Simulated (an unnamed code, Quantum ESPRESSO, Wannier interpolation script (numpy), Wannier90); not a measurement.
# Berry curvature and Hall response of FeNi, part 2 of 3

Aim: the intrinsic anomalous Hall and Nernst conductivities of FeNi, and how far they are converged.

Quantum ESPRESSO and Wannier90; PBE, plane waves, spinors with spin–orbit coupling; Wannier interpolation.

So far. Step 2 (Self-consistent run): The run ends ferromagnetic, in the typed pattern.

### 7. Check of the interpolation

Level of this step: PBE plane-wave DFT on spinors with spin-orbit coupling, PseudoDojo norm-conserving fully relativistic potentials; Wannier interpolation (Wannier90).

Before any sum the model is held against the path.

The input, w.win:

```
(the same file with)
geninterp = true
```

Launch:

```
> OMP_NUM_THREADS=1 postw90.x w > geninterp.out
```

The program printed:

```text
[excerpt: banners, tables of k-points and intermediate centres left out]
                                    SYSTEM
                                    ------
                              Lattice Vectors (Ang)
                    a_1     2.533000   0.000000   0.000000
                    a_2     0.000000   2.533000   0.000000
                    a_3     0.000000   0.000000   3.582000
                   Unit Cell Volume:      22.98243  (Ang^3)
                        Reciprocal-Space Vectors (Ang^-1)
                    b_1     2.480531   0.000000   0.000000
                    b_2     0.000000   2.480531   0.000000
                    b_3     0.000000   0.000000   1.754100
 *----------------------------------------------------------------------------*
 |   Site       Fractional Coordinate          Cartesian Coordinate (Ang)     |
 +----------------------------------------------------------------------------+
 | fe   1   0.00000   0.00000   0.00000   |    0.00000   0.00000   0.00000    |
 | ni   1   0.50000   0.50000   0.50000   |    1.26650   1.26650   1.79100    |
 *----------------------------------------------------------------------------*
 *-------------------------------- POSTW90 -----------------------------------*
 |  Number of Wannier Functions               :                36             |
 |  Number of electrons per state             :                 1             |
 |  Scissor shift applied to conduction bands :             0.000             |
 |  Number of valence bands                   :       not defined             |
 |  Fermi energy (eV)                         :             0.000             |
 |  Output verbosity (1=low, 5=high)          :                 1             |
 |  Timing Level (1=low, 5=high)              :                 1             |
[... cut ...]
 *----------------------------------------------------------------------------*
 *----------------------------------------------------------------------------*
 *------------------------Generic Band Interpolation--------------------------*
 |  Compute Properties at given k-points      :                 T             |
 |  Calculate band gradients                  :                 F             |
 |  Write data into a single file             :                 T             |
 *----------------------------------------------------------------------------*
 *---------------------------------- K-MESH ----------------------------------*
 +----------------------------------------------------------------------------+
 |                    Distance to Nearest-Neighbour Shells                    |
 |                    ------------------------------------                    |
 |          Shell             Distance (Ang^-1)          Multiplicity         |
 |          -----             -----------------          ------------         |
 +----------------------------------------------------------------------------+
 | The b-vectors are chosen automatically                                     |
 | The following shells are used:                       1,  2                 |
 +----------------------------------------------------------------------------+
 |                        Shell   # Nearest-Neighbours                        |
 |                        -----   --------------------                        |
 |                          1               2                                 |
 |                          2               4                                 |
 +----------------------------------------------------------------------------+
 | Completeness relation is fully satisfied [Eq. (B1), PRB 56, 12847 (1997)]  |
 +----------------------------------------------------------------------------+
 |                  b_k Vectors (Ang^-1) and Weights (Ang^2)                  |
 |                  ----------------------------------------                  |
 |            No.         b_k(x)      b_k(y)      b_k(z)        w_b           |
 |            ---        --------------------------------     --------        |
 +----------------------------------------------------------------------------+
 |                           b_k Directions (Ang^-1)                          |
 |                           -----------------------                          |
 |            No.           x           y           z                         |
 |            ---        --------------------------------                     |
 +----------------------------------------------------------------------------+
 Reading restart information from file w.chk :
 written on   at 19:28:11 ... done
 *---------------------------------------------------------------------------*
 |                      Generic Band Interpolation routines                  |
 *---------------------------------------------------------------------------*
 |                                All done.                                  |
 *---------------------------------------------------------------------------*
 *===========================================================================*
 *===========================================================================*
 All done: postw90 exiting
```

Wannier model against the run's bands. Electronic bands along the path, in eV, zero at the Fermi level; # counts the bands kept:

| point | #15 | #16 | #17 | #18 | #19 | #20 | #21 | #22 |
| --- | --- | --- | --- | --- | --- | --- | --- | --- |
| Γ | -0.73 | -0.60 | -0.52 | -0.33 | 0.52 | 1.79 | 1.86 | 2.26 |
| X | -1.29 | -1.07 | -0.78 | -0.64 | 0.54 | 0.94 | 1.01 | 1.40 |
| M | 0.44 | 0.81 | 1.55 | 1.55 | 1.88 | 2.49 | 2.50 | 2.52 |
| Γ | -0.73 | -0.60 | -0.52 | -0.33 | 0.52 | 1.79 | 1.86 | 2.26 |
| Z | -1.34 | -1.21 | -0.99 | -0.89 | -0.78 | -0.29 | 0.45 | 1.02 |
| R | -0.69 | -0.39 | -0.35 | -0.22 | -0.17 | -0.16 | 0.64 | 1.62 |

The same for DFT:

| point | #15 | #16 | #17 | #18 | #19 | #20 | #21 | #22 |
| --- | --- | --- | --- | --- | --- | --- | --- | --- |
| Γ | -0.73 | -0.60 | -0.52 | -0.33 | 0.52 | 1.79 | 1.86 | 2.26 |
| X | -1.28 | -1.07 | -0.78 | -0.64 | 0.67 | 1.00 | 1.12 | 1.40 |
| M | 0.46 | 0.80 | 1.55 | 1.55 | 1.89 | 2.36 | 2.37 | 2.37 |
| Γ | -0.73 | -0.60 | -0.52 | -0.33 | 0.52 | 1.79 | 1.86 | 2.26 |
| Z | -1.34 | -1.21 | -0.99 | -0.89 | -0.78 | -0.29 | 0.45 | 1.02 |
| R | -0.69 | -0.40 | -0.40 | -0.33 | -0.28 | -0.26 | 0.66 | 1.62 |

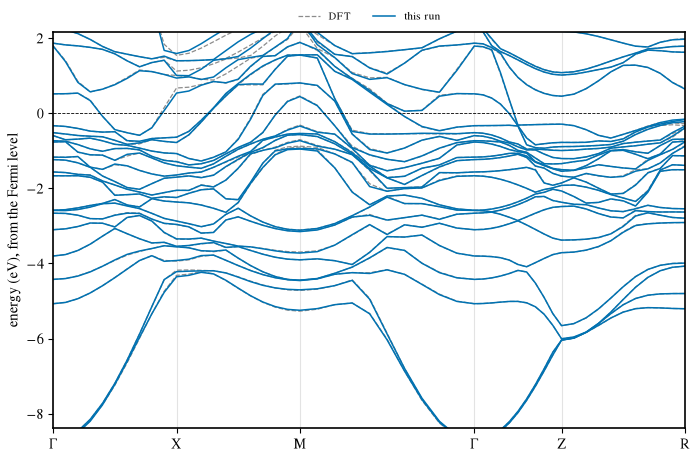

Electronic bands along the path; dashed: DFT.

Numbers from this step:

| Property | Result |
| --- | --- |
| miss along the path near the Fermi energy, r.m.s. | 0.0188 eV |
| miss along the path near the Fermi energy, largest | 0.1735 eV |

### 8. Hall conductivity by postw90

postw90 sums the same curvature point by point at zero temperature, here on a coarse mesh as a check of size and sign.

The input, w.win:

```
(the same file with)
berry = true
berry_task = ahc
berry_kmesh = 25 25 20
berry_curv_adpt_kmesh = 3
berry_curv_adpt_kmesh_thresh = 100
fermi_energy_min = 17.0052
fermi_energy_max = 19.0052
fermi_energy_step = 0.1
```

Launch:

```
> OMP_NUM_THREADS=1 mpirun -n 4 postw90.x w > ahc.out
```

The program printed:

```text
[excerpt: banners, tables of k-points and intermediate centres left out]
                                    SYSTEM
                                    ------
                              Lattice Vectors (Ang)
                    a_1     2.533000   0.000000   0.000000
                    a_2     0.000000   2.533000   0.000000
                    a_3     0.000000   0.000000   3.582000
                   Unit Cell Volume:      22.98243  (Ang^3)
                        Reciprocal-Space Vectors (Ang^-1)
                    b_1     2.480531   0.000000   0.000000
                    b_2     0.000000   2.480531   0.000000
                    b_3     0.000000   0.000000   1.754100
 *----------------------------------------------------------------------------*
 |   Site       Fractional Coordinate          Cartesian Coordinate (Ang)     |
 +----------------------------------------------------------------------------+
 | fe   1   0.00000   0.00000   0.00000   |    0.00000   0.00000   0.00000    |
 | ni   1   0.50000   0.50000   0.50000   |    1.26650   1.26650   1.79100    |
 *----------------------------------------------------------------------------*
 *-------------------------------- POSTW90 -----------------------------------*
 |  Number of Wannier Functions               :                36             |
 |  Number of electrons per state             :                 1             |
 |  Scissor shift applied to conduction bands :             0.000             |
 |  Number of valence bands                   :       not defined             |
 |  Fermi energy     :      21 steps from   17.005 to   19.005 eV             |
 |  Output verbosity (1=low, 5=high)          :                 1             |
 |  Timing Level (1=low, 5=high)              :                 1             |
[... cut ...]
 ==========    23.2047    26.5723  -287.2449
 Fermi energy (ev):   18.0052
  Points triggering refinement:    2( 0.02%)
 AHC (S/cm)       x          y          z
 ==========    -9.6178   -15.8436  -146.3208
 Fermi energy (ev):   18.1052
  Points triggering refinement:    9( 0.07%)
 AHC (S/cm)       x          y          z
 ==========     3.3808    17.1165  -172.5779
 Fermi energy (ev):   18.2052
  Points triggering refinement:    6( 0.05%)
 AHC (S/cm)       x          y          z
 ==========   -44.0059   -44.9228  -104.5944
 Fermi energy (ev):   18.3052
  Points triggering refinement:    1( 0.01%)
 AHC (S/cm)       x          y          z
 ==========     7.2646   -11.2781   -30.6399
 Fermi energy (ev):   18.4052
  Points triggering refinement:   17( 0.14%)
 AHC (S/cm)       x          y          z
 ==========     9.5824     2.7661   -43.4657
 Fermi energy (ev):   18.5052
  Points triggering refinement:   14( 0.11%)
 AHC (S/cm)       x          y          z
 ==========     5.3887     2.9789    -3.1402
 Fermi energy (ev):   18.6052
  Points triggering refinement:   13( 0.10%)
 AHC (S/cm)       x          y          z
 ==========    -1.1337    12.8882   277.0469
 Fermi energy (ev):   18.7052
  Points triggering refinement:   53( 0.42%)
 AHC (S/cm)       x          y          z
 ==========   -15.7594    -1.0708   200.7471
 Fermi energy (ev):   18.8052
  Points triggering refinement:   38( 0.30%)
 AHC (S/cm)       x          y          z
 ==========    -2.9135   -17.1962   383.7227
 Fermi energy (ev):   18.9052
  Points triggering refinement:   58( 0.46%)
 AHC (S/cm)       x          y          z
 ==========    22.9078     0.2393   350.6128
 Fermi energy (ev):   19.0052
  Points triggering refinement:   20( 0.16%)
 AHC (S/cm)       x          y          z
 ==========   -28.1700   -13.2339    77.7564
 *===========================================================================*
 *===========================================================================*
 All done: postw90 exiting
```

T = 0 K, mesh [25, 25, 20]. Table of anomalous Hall conductivity by shift of the Fermi energy, zero at the Fermi energy typed for the model:

| shift of the Fermi energy (eV) | yz (S/cm) | zx (S/cm) | xy (S/cm) |
| --- | --- | --- | --- |
| -1.000 | 21.1 | 24.8 | -2195 |
| -0.900 | -14.3 | 7.9 | -2373 |
| -0.800 | 34 | 31.4 | -2250 |
| -0.700 | 567 | -2.8 | -807 |
| -0.600 | 68.7 | -118 | -560 |
| -0.500 | 9 | 8 | -814 |
| -0.400 | 10.7 | -10 | -716 |
| -0.300 | -5.8 | -3.2 | -421 |
| -0.200 | -19.6 | -1.6 | -237 |
| -0.100 | 23.2 | 26.6 | -287 |
| 0.000 | -9.6 | -15.8 | -146 |
| 0.100 | 3.4 | 17.1 | -173 |
| 0.200 | -44 | -44.9 | -105 |
| 0.300 | 7.3 | -11.3 | -30.6 |
| 0.400 | 9.6 | 2.8 | -43.5 |
| 0.500 | 5.4 | 3 | -3.1 |
| 0.600 | -1.1 | 12.9 | 277 |
| 0.700 | -15.8 | -1.1 | 201 |
| 0.800 | -2.9 | -17.2 | 384 |
| 0.900 | 22.9 | 0.2 | 351 |
| 1.000 | -28.2 | -13.2 | 77.8 |

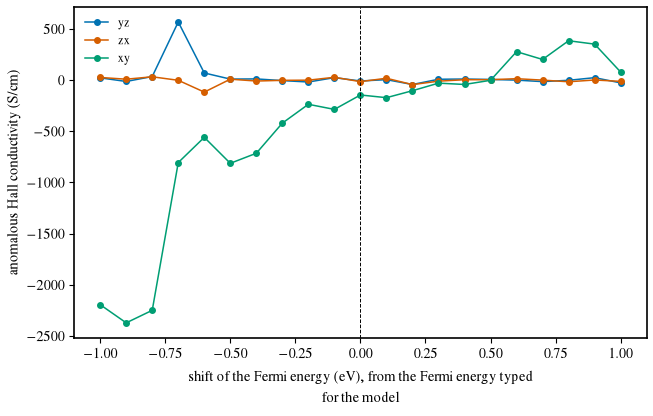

Anomalous Hall conductivity against shift of the Fermi energy.

The scan is centred on the Fermi energy typed for the model. At zero temperature and on this coarse mesh it is a rough check: at zero shift it gives (-10, -16, -146) S/cm, and the dense sum at 300 K, made further on, gives (0, 0, -171) at a Fermi energy moved by +58 meV.

(Continued in part 3 of 3.)

[Logs and program files are shortened in this print: banners, set-up blocks, solver, clock and traceback lines can be left out without a mark of their own.]

[Logs are printed without paths, hosts, clocks, repeated set-up lines and the standing remarks that a program may print on its own settings, such as how far it seeks lower states.]

[Hosts, paths, dates, database ids (printed as entryN), source tags and the programs' standing remarks are cut or masked in the printed files.]

[Where a cell is said to come from a database of computed structures, the database is the Materials Project.]

[Lattice constants of own cells that a recipe calls measured were typed without a cited source.]

[This study's Quantum ESPRESSO runs used version 7.5.]
